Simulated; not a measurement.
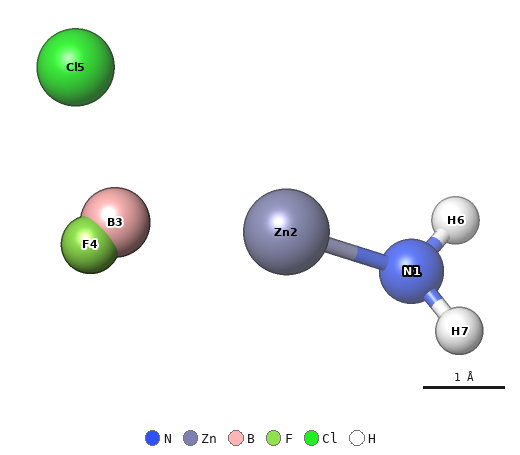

Figure 1. The structure as given in the input (ball-and-stick view, seen at a tilt; atoms are numbered from 1 in the order of the input). Sticks mark near contacts. Bond lengths as drawn: B–F 0.43 Å, H–N 1.01 Å and N–Zn 1.81 Å.

# ZnBNH$_{2}$ClF: single-point calculation

- system: ZnBNH$_{2}$ClF
- method: RKS r2SCAN50/def2-SVP

Some settings of this run were made unusual or wrong on purpose. The geometry comes from this level: PBE0-D4/def2-TZVP. Figures and captions count atoms from 1; the log counts them from 0 in places.

Input
```yaml
crystal:
  periodic: [false, false, false]
  atoms:
    - {symbol: N, position_ang: [-1.426585, 1.317257, 0.437846]}
    - {symbol: Zn, position_ang: [-0.156411, 0.116052, -0.033290]}
    - {symbol: B, position_ang: [1.474606, -1.478430, -1.425967]}
    - {symbol: F, position_ang: [1.424606, -1.778430, -1.725967]}
    - {symbol: Cl, position_ang: [2.294319, -1.994342, 0.733776]}
    - {symbol: H, position_ang: [-1.432518, 1.785375, 1.329846]}
    - {symbol: H, position_ang: [-1.939789, 1.863658, -0.235036]}
basis:
  gaussian: {orbitals: def2-SVP, fitting: {mean_field: def2-universal-jkfit}, point_charges: [{charge: 0.50, position_ang: [6.385, -0.175, -0.958]}]}
hamiltonian: {xc: {name: r2SCAN50}}
output: {forces: true}
```

Launched with:
```bash
dft run in.yaml --threads 4 --pin off --events-out ev --progress --plain --max-ram 10444MiB
```

What the program printed
```
Functional definition: r2SCAN50
  name "r2SCAN50"
  cite "Bursch, Neugebauer, Ehlert & Grimme, J. Chem. Phys. 156, 134105 (2022) doi:10.1063/5.0086040"
  cite "Furness, Kaplan, Ning, Perdew & Sun, J. Phys. Chem. Lett. 11, 8208 (2020) doi:10.1021/acs.jpclett.0c02405"
  cite "Furness, Kaplan, Ning, Perdew & Sun, J. Phys. Chem. Lett. 11, 9248 (2020) doi:10.1021/acs.jpclett.0c03077"
  parent r2scan
  parameter a = 0.5
  parameter k0 = 0.174
  parameter k1 = 0.065
  parameter a1 = 4.9479
  exchange = (1 - a)*r2scan_x(k0 = k0, k1 = k1, a1 = a1) + a*exact_x
  correlation = r2scan_c
657 factors; integrals over basis functions are off by at most 1.8e-1 eV
mean field evaluation 1: about -65578.4396 eV, gradient 8.1e1 eV
mean field evaluation 2: about -65551.3214 eV, gradient 1.2e2 eV
mean field evaluation 4: about -65588.8636 eV, gradient 1.8e1 eV
mean field evaluation 8: about -65589.7246 eV, gradient 3.3e-1 eV
mean field evaluation 16: about -65589.7264 eV, gradient 1.3e-3 eV
mean field -65589.72639202 eV, -2410.3779865935 hartree, gradient 8.0e-5 eV, S^2 0.000000; 0 other end points of the search recorded, 0 dependent functions left out
the calculation of the forces begins
reference -65589.72640060 eV, -2410.3779869089 hartree; 35, 35 occupied and 66, 66 virtual orbitals, 657 factors
Total energy: -65589.72640060 eV, -2410.3779869089 hartree
Atom 0 at    -1.426585     1.317257     0.437846 Å, force     0.141158    -0.120638     0.102871 eV/Å
Atom 1 at    -0.156411     0.116052    -0.033290 Å, force     1.728420    -1.089397    -0.903813 eV/Å
Atom 2 at     1.474606    -1.478430    -1.425967 Å, force   169.029773  1046.893562  1043.066031 eV/Å
Atom 3 at     1.424606    -1.778430    -1.725967 Å, force  -170.845033 -1045.427365 -1042.225775 eV/Å
Atom 4 at     2.294319    -1.994342     0.733776 Å, force    -0.140853    -0.004193    -0.056904 eV/Å
Atom 5 at    -1.432518     1.785375     1.329846 Å, force     0.015959    -0.099520    -0.085233 eV/Å
Atom 6 at    -1.939789     1.863658    -0.235036 Å, force     0.118360    -0.111310     0.025335 eV/Å
Dipole moment:    -0.890285     0.539274    -0.944869 e Å
```

Outcome

- outcome: converged
- total energy: −65589.7264 eV
- SCF solution under orbital rotations: stable
- largest force (length of the vector): 1487.462 eV/Å
- dipole moment: 6.75 D
- hardware: 4 threads of Arm Neoverse V1, 23 GiB of memory available, shared host
- wall time: 2.7 s (CPU time 9.6 s)
- peak memory: 0.42 GiB

What went wrong

This input holds a deliberate fault: two atoms are placed far too close. The program still converged, but the numbers can't be taken as results for the intended system.
